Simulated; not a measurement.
# C2H7FSeSi: single points with varied inputs

Aim: run C2H7FSeSi under a spread of inputs, and see what each costs and gives.

The runs use an electronic-structure code, Gaussian basis; the settings change from run to run.

### 1 The relaxed structure

The structure was relaxed beforehand with PBE0-D4 in a triple-zeta def2 set.

12 atoms, charge 0, spin multiplicity 1.

Atoms are counted from 1 here; the program's logs count them from 0.

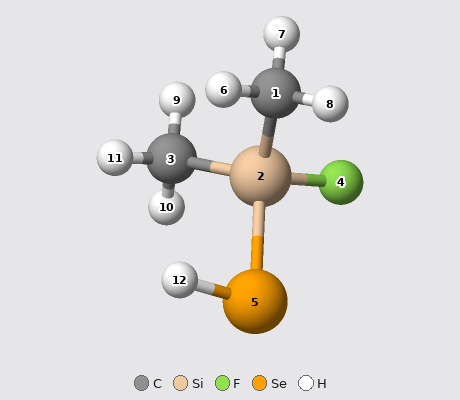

The geometry (carbon grey, silicon light orange, fluorine green, selenium orange, hydrogen white); atoms are numbered from 1 in the order of the file.

### 2 PBE0/def2-TZVP

Options: D3(BJ) dispersion, high accuracy.

Input file in.yaml:

```yaml
crystal:
  periodic: [false, false, false]
  atoms:
    - {symbol: C, position_ang: [-1.492718, -0.620558, -0.235836]}
    - {symbol: Si, position_ang: [0.100522, 0.282761, -0.522663]}
    - {symbol: C, position_ang: [1.523657, -0.465438, 0.400181]}
    - {symbol: F, position_ang: [0.432439, 0.239480, -2.091879]}
    - {symbol: Se, position_ang: [-0.102522, 2.521997, -0.099787]}
    - {symbol: H, position_ang: [-1.784698, -0.560867, 0.815807]}
    - {symbol: H, position_ang: [-1.388930, -1.676595, -0.501185]}
    - {symbol: H, position_ang: [-2.294516, -0.186287, -0.835746]}
    - {symbol: H, position_ang: [1.639934, -1.520635, 0.136675]}
    - {symbol: H, position_ang: [2.452250, 0.058076, 0.165742]}
    - {symbol: H, position_ang: [1.359515, -0.400302, 1.478888]}
    - {symbol: H, position_ang: [-0.367833, 2.273268, 1.323804]}
basis:
  gaussian: {orbitals: def2-TZVP}
hamiltonian: {xc: {name: PBE0}, dispersion: d3bj}
accuracy: high
output: {forces: true}
```

The run is started by

```bash
$ dft run in.yaml --threads 2 --pin off --events-out ev --progress --plain --max-ram 32768MiB --backend cpu
```

The log of the run, cut to the lines that bear on the results:

```text
Functional definition: PBE0
  name "PBE0"
  cite "Adamo & Barone, J. Chem. Phys. 110, 6158 (1999) doi:10.1063/1.478522"
  cite "Perdew, Burke & Ernzerhof, Phys. Rev. Lett. 77, 3865 (1996) doi:10.1103/PhysRevLett.77.3865"
  parent pbe
[...]
3922 factors; integrals over basis functions are off by at most 1.9e-8 eV
[...]
mean field -78121.84745341 eV, -2870.9249410229 hartree, gradient 4.2e-8 eV, S^2 0.000000; 0 other end points of the search recorded, 0 dependent functions left out
[...]
reference -78121.84745647 eV, -2870.9249411351 hartree; 38, 38 occupied and 182, 182 virtual orbitals, 3922 factors
Total energy: -78122.10967803 eV, -2870.9345775999 hartree
Atom 0 at    -1.492718    -0.620558    -0.235836 Å, force     0.001395    -0.001651     0.000548 eV/Å
Atom 1 at     0.100522     0.282761    -0.522663 Å, force    -0.000529     0.000110     0.002489 eV/Å
Atom 2 at     1.523657    -0.465438     0.400181 Å, force    -0.001454    -0.001983    -0.000287 eV/Å
Atom 3 at     0.432439     0.239480    -2.091879 Å, force     0.000250    -0.002042    -0.000879 eV/Å
Atom 4 at    -0.102522     2.521997    -0.099787 Å, force     0.000796    -0.006181    -0.000725 eV/Å
Atom 5 at    -1.784698    -0.560867     0.815807 Å, force     0.001599     0.003009    -0.003800 eV/Å
Atom 6 at    -1.388930    -1.676595    -0.501185 Å, force     0.003656     0.002948     0.000969 eV/Å
Atom 7 at    -2.294516    -0.186287    -0.835746 Å, force     0.001722     0.001894     0.003025 eV/Å
Atom 8 at     1.639934    -1.520635     0.136675 Å, force    -0.004086     0.002514    -0.000704 eV/Å
Atom 9 at     2.452250     0.058076     0.165742 Å, force    -0.002826     0.001658     0.002190 eV/Å
Atom 10 at     1.359515    -0.400302     1.478888 Å, force     0.000052     0.003137    -0.004259 eV/Å
Atom 11 at    -0.367833     2.273268     1.323804 Å, force    -0.000575    -0.003413     0.001432 eV/Å
Dipole moment:    -0.066640    -0.351229     0.410773 e Å
```

Run time: 27 s. Hardware: 2 threads of AMD EPYC 7R13, shared host; peak memory 1.5 GiB.

Largest force 0.006 eV/Å, dipole 2.62 D.

### 3 r2SCAN/aug-pcseg-2

This run has finite nuclei, rVV10 dispersion, the search for lower states set to off.

in.yaml, as its differences from that of step 2:

```diff
@@ -16,5 +16,4 @@
 basis:
-  gaussian: {orbitals: def2-TZVP}
-hamiltonian: {xc: {name: PBE0}, dispersion: d3bj}
-accuracy: high
-output: {forces: true}
+  gaussian: {orbitals: aug-pcseg-2, nuclear_model: gaussian}
+hamiltonian: {xc: {name: r2SCAN}, dispersion: rvv10}
+scf: {lower_state_search: off}
```

The run is started by

```bash
$ dft run in.yaml --threads 2 --pin off --events-out ev --progress --plain --max-ram 32768MiB --backend cuda --devices 0, --max-vram 18GiB
```

The log of the run, cut to the lines that bear on the results:

```text
Functional definition: r2SCAN+rVV10
  name "r2SCAN+rVV10"
  cite "Furness, Kaplan, Ning, Perdew & Sun, J. Phys. Chem. Lett. 11, 8208 (2020) doi:10.1021/acs.jpclett.0c02405"
  cite "Furness, Kaplan, Ning, Perdew & Sun, J. Phys. Chem. Lett. 11, 9248 (2020) doi:10.1021/acs.jpclett.0c03077"
  cite "Vydrov & Van Voorhis, J. Chem. Phys. 133, 244103 (2010) doi:10.1063/1.3521275"
  cite "Sabatini, Gorni & de Gironcoli, Phys. Rev. B 87, 041108(R) (2013) doi:10.1103/PhysRevB.87.041108"
  cite "Ning et al., Phys. Rev. B 106, 075422 (2022) doi:10.1103/PhysRevB.106.075422"
  parent "r2scan"
[...]
1803 factors; their error is unknown
[...]
mean field -78132.50048907 eV, -2871.3164328623 hartree, gradient 2.3e-6 eV, S^2 0.000000; 0 other end points of the search recorded, 0 dependent functions left out
reference -78132.50051496 eV, -2871.3164338138 hartree; 38, 38 occupied and 370, 370 virtual orbitals, 1803 factors
Total energy: -78132.50051496 eV, -2871.3164338138 hartree
Checks for a lower state left out: stability, starts, cluster_reference, orbital_swaps, neighbouring_geometries, increment
```

Wall time 2.5 s (1 × H100 (card shared with other runs) with 2 threads of AMD EPYC 7R13, shared host); peak host memory 0.93 GiB.

### 4 RPBE/def2-mTZVP

Set apart from the defaults: D3(BJ) with three-body dispersion.

in.yaml, as its differences from that of step 3:

```diff
@@ -16,4 +16,4 @@
 basis:
-  gaussian: {orbitals: aug-pcseg-2, nuclear_model: gaussian}
-hamiltonian: {xc: {name: r2SCAN}, dispersion: rvv10}
-scf: {lower_state_search: off}
+  gaussian: {orbitals: def2-mTZVP}
+hamiltonian: {xc: {name: RPBE}, dispersion: d3bjatm}
+output: {forces: true}
```

The run is started by

```bash
$ dft run in.yaml --threads 2 --pin off --events-out ev --progress --plain --max-ram 32768MiB --backend cpu
```

The log of the run, cut to the lines that bear on the results:

```text
Functional definition: RPBE
  name "RPBE"
  cite "Hammer, Hansen & Nørskov, Phys. Rev. B 59, 7413 (1999) doi:10.1103/PhysRevB.59.7413"
  cite "Perdew, Burke & Ernzerhof, Phys. Rev. Lett. 77, 3865 (1996) doi:10.1103/PhysRevLett.77.3865"
[...]
1403 factors; their error is unknown
[...]
mean field -78132.53430063 eV, -2871.3176754141 hartree, gradient 4.4e-5 eV, S^2 0.000000; 0 other end points of the search recorded, 0 dependent functions left out
[...]
reference -78132.53434716 eV, -2871.3176771242 hartree; 38, 38 occupied and 98, 98 virtual orbitals, 1403 factors
Total energy: -78134.20902360 eV, -2871.3792203483 hartree
Atom 0 at    -1.492718    -0.620558    -0.235836 Å, force    -0.025575    -0.009986     0.036024 eV/Å
Atom 1 at     0.100522     0.282761    -0.522663 Å, force    -0.185317     0.173351     0.841177 eV/Å
Atom 2 at     1.523657    -0.465438     0.400181 Å, force     0.009542    -0.008009     0.043431 eV/Å
Atom 3 at     0.432439     0.239480    -2.091879 Å, force     0.244096    -0.033786    -1.153952 eV/Å
Atom 4 at    -0.102522     2.521997    -0.099787 Å, force     0.064239     0.267652    -0.400402 eV/Å
Atom 5 at    -1.784698    -0.560867     0.815807 Å, force    -0.089844    -0.000185     0.217022 eV/Å
Atom 6 at    -1.388930    -1.676595    -0.501185 Å, force    -0.000337    -0.233305    -0.053519 eV/Å
Atom 7 at    -2.294516    -0.186287    -0.835746 Å, force    -0.177802     0.080495    -0.115350 eV/Å
Atom 8 at     1.639934    -1.520635     0.136675 Å, force     0.044766    -0.230837    -0.044215 eV/Å
Atom 9 at     2.452250     0.058076     0.165742 Å, force     0.200350     0.099963    -0.035374 eV/Å
Atom 10 at     1.359515    -0.400302     1.478888 Å, force    -0.005380     0.004175     0.234767 eV/Å
Atom 11 at    -0.367833     2.273268     1.323804 Å, force    -0.078739    -0.109529     0.430391 eV/Å
Dipole moment:    -0.068423    -0.340937     0.416899 e Å
```

Run time: 2.3 s. Hardware: 2 threads of AMD EPYC 7R13, shared host.

Largest force 1.180 eV/Å, dipole 2.61 D.

### 5 wPBEh/def2-SVP

in.yaml, as its differences from that of step 4:

```diff
@@ -16,4 +16,4 @@
 basis:
-  gaussian: {orbitals: def2-mTZVP}
-hamiltonian: {xc: {name: RPBE}, dispersion: d3bjatm}
+  gaussian: {orbitals: def2-SVP}
+hamiltonian: {xc: {name: wPBEh}}
 output: {forces: true}
```

The command is unchanged.

The log of the run, cut to the lines that bear on the results:

```text
Functional definition: wPBEh
  name "wPBEh"
  cite "Heyd, Scuseria & Ernzerhof, J. Chem. Phys. 118, 8207 (2003) doi:10.1063/1.1564060"
  cite "Krukau, Vydrov, Izmaylov & Scuseria, J. Chem. Phys. 125, 224106 (2006) doi:10.1063/1.2404663"
  cite "Heyd & Scuseria, J. Chem. Phys. 120, 7274 (2004) doi:10.1063/1.1668634"
  cite "Ernzerhof & Perdew, J. Chem. Phys. 109, 3313 (1998) doi:10.1063/1.476928"
  cite "Perdew, Burke & Ernzerhof, Phys. Rev. Lett. 77, 3865 (1996) doi:10.1103/PhysRevLett.77.3865"
  parent pbe
[...]
1258 factors; integrals over basis functions are off by at most 1.4e-3 eV
103 factors; integrals over basis functions are off by at most 4.9e-7 eV
[...]
mean field -78105.53469373 eV, -2870.3254581618 hartree, gradient 3.4e-5 eV, S^2 0.000000; 0 other end points of the search recorded, 0 dependent functions left out
[...]
Atom 2 at     1.523657    -0.465438     0.400181 Å, force    -0.115919     0.053022    -0.059740 eV/Å
Atom 3 at     0.432439     0.239480    -2.091879 Å, force     0.208531    -0.041535    -0.982296 eV/Å
Atom 4 at    -0.102522     2.521997    -0.099787 Å, force     0.003672     0.107319    -0.045611 eV/Å
Atom 5 at    -1.784698    -0.560867     0.815807 Å, force    -0.090412     0.006269     0.271641 eV/Å
Atom 6 at    -1.388930    -1.676595    -0.501185 Å, force     0.022881    -0.274968    -0.067300 eV/Å
Atom 7 at    -2.294516    -0.186287    -0.835746 Å, force    -0.221053     0.113694    -0.159123 eV/Å
Atom 8 at     1.639934    -1.520635     0.136675 Å, force     0.033172    -0.274327    -0.065414 eV/Å
Atom 9 at     2.452250     0.058076     0.165742 Å, force     0.254450     0.138241    -0.058649 eV/Å
Atom 10 at     1.359515    -0.400302     1.478888 Å, force    -0.027584     0.009290     0.284852 eV/Å
Atom 11 at    -0.367833     2.273268     1.323804 Å, force    -0.018159     0.002894     0.088611 eV/Å
Dipole moment:    -0.070107    -0.361719     0.430930 e Å
```

Wall time 3.5 s (2 threads of AMD EPYC 7R13, shared host); peak memory 0.35 GiB.

Largest force 1.005 eV/Å, dipole 2.72 D.

### 6 wB97M-V/def2-TZVPP

This run has charge -1, multiplicity 2.

in.yaml, as its differences from that of step 5:

```diff
@@ -16,4 +16,5 @@
 basis:
-  gaussian: {orbitals: def2-SVP}
-hamiltonian: {xc: {name: wPBEh}}
-output: {forces: true}
+  gaussian: {orbitals: def2-TZVPP}
+total_charge: -1
+magnetization: {spin_polarized: true, initial_magnetization: 1}
+hamiltonian: {xc: {name: wB97M-V}}
```

The run is started by

```bash
$ dft run in.yaml --threads 2 --pin off --events-out ev --progress --plain --max-ram 32768MiB --backend cuda --devices 0, --max-vram 18GiB
```

The log of the run, cut to the lines that bear on the results:

```text
Functional definition: wB97M-V
  name "wB97M-V"
  cite "Mardirossian & Head-Gordon, J. Chem. Phys. 144, 214110 (2016) doi:10.1063/1.4952647"
  cite "Becke, J. Chem. Phys. 107, 8554 (1997) doi:10.1063/1.475007"
  cite "Vydrov & Van Voorhis, J. Chem. Phys. 133, 244103 (2010) doi:10.1063/1.3521275"
  # Of w^i u^j: cxij and so on, Table III.
[...]
  gx(w, u) = 1 - cx + cx01*u + cx10*w
  gss(w, u) = css00 + css04*u^4 + css10*w + css20*w^2 + css43*w^4*u^3
  gos(w, u) = cos00 + cos10*w + (cos20 + cos21*u)*w^2 + (cos60 + cos61*u)*w^6
[...]
      + integral(e_c_pw_mod_opposite_spin*gos(b97_w_opposite, b97_u_opposite)) + vv10(b, c)
1615 factors; their error is unknown
364 factors; integrals over basis functions are off by at most 7.9e-6 eV
[...]
mean field -78130.13447064 eV, -2871.2294832890 hartree, gradient 3.0e-5 eV, S^2 0.751997; 6 other end points of the search recorded, 0 dependent functions left out
reference -78130.13452236 eV, -2871.2294851894 hartree; 39, 38 occupied and 242, 243 virtual orbitals, 1615 factors
Total energy: -78130.13452236 eV, -2871.2294851894 hartree
```

Run time: 15 s. Hardware: 1 × H100 (card shared with other runs) with 2 threads of AMD EPYC 7R13, shared host; peak host memory 1.1 GiB.

⟨S²⟩ 0.752.

### 7 RPBE/aug-cc-pVDZ

in.yaml, as its differences from that of step 6:

```diff
@@ -16,5 +16,4 @@
 basis:
-  gaussian: {orbitals: def2-TZVPP}
-total_charge: -1
-magnetization: {spin_polarized: true, initial_magnetization: 1}
-hamiltonian: {xc: {name: wB97M-V}}
+  gaussian: {orbitals: aug-cc-pVDZ}
+hamiltonian: {xc: {name: RPBE}}
+output: {forces: true}
```

The run is started by

```bash
$ dft run in.yaml --threads 2 --pin off --events-out ev --progress --plain --max-ram 32768MiB --backend cpu
```

The log of the run, cut to the lines that bear on the results:

```text
Functional definition: RPBE
  name "RPBE"
  cite "Hammer, Hansen & Nørskov, Phys. Rev. B 59, 7413 (1999) doi:10.1103/PhysRevB.59.7413"
  cite "Perdew, Burke & Ernzerhof, Phys. Rev. Lett. 77, 3865 (1996) doi:10.1103/PhysRevLett.77.3865"
[...]
1878 factors; their error is unknown
[...]
mean field -78130.52527319 eV, -2871.2438450176 hartree, gradient 6.9e-5 eV, S^2 0.000000; 0 other end points of the search recorded, 0 dependent functions left out
[...]
reference -78130.52536699 eV, -2871.2438484647 hartree; 38, 38 occupied and 157, 157 virtual orbitals, 1878 factors
Total energy: -78130.52536699 eV, -2871.2438484647 hartree
Atom 0 at    -1.492718    -0.620558    -0.235836 Å, force    -0.177704    -0.085819     0.017728 eV/Å
Atom 1 at     0.100522     0.282761    -0.522663 Å, force    -0.374358     0.053730     1.769617 eV/Å
Atom 2 at     1.523657    -0.465438     0.400181 Å, force     0.162790    -0.068356     0.089207 eV/Å
Atom 3 at     0.432439     0.239480    -2.091879 Å, force     0.499703    -0.056177    -2.364362 eV/Å
Atom 4 at    -0.102522     2.521997    -0.099787 Å, force     0.020575     0.743581    -0.306627 eV/Å
Atom 5 at    -1.784698    -0.560867     0.815807 Å, force    -0.147930     0.008254     0.437369 eV/Å
Atom 6 at    -1.388930    -1.676595    -0.501185 Å, force     0.020847    -0.459623    -0.109480 eV/Å
Atom 7 at    -2.294516    -0.186287    -0.835746 Å, force    -0.363145     0.161900    -0.242585 eV/Å
Atom 8 at     1.639934    -1.520635     0.136675 Å, force     0.070343    -0.456951    -0.099431 eV/Å
Atom 9 at     2.452250     0.058076     0.165742 Å, force     0.412354     0.201814    -0.078749 eV/Å
Atom 10 at     1.359515    -0.400302     1.478888 Å, force    -0.042316     0.013430     0.459528 eV/Å
Atom 11 at    -0.367833     2.273268     1.323804 Å, force    -0.081159    -0.055781     0.427786 eV/Å
Dipole moment:    -0.062055    -0.342355     0.385839 e Å
```

It took 5.5 s on 2 threads of AMD EPYC 7R13, shared host; peak memory 0.34 GiB.

Largest force 2.417 eV/Å, dipole 2.50 D.

(Continued in part 2 of 2.)
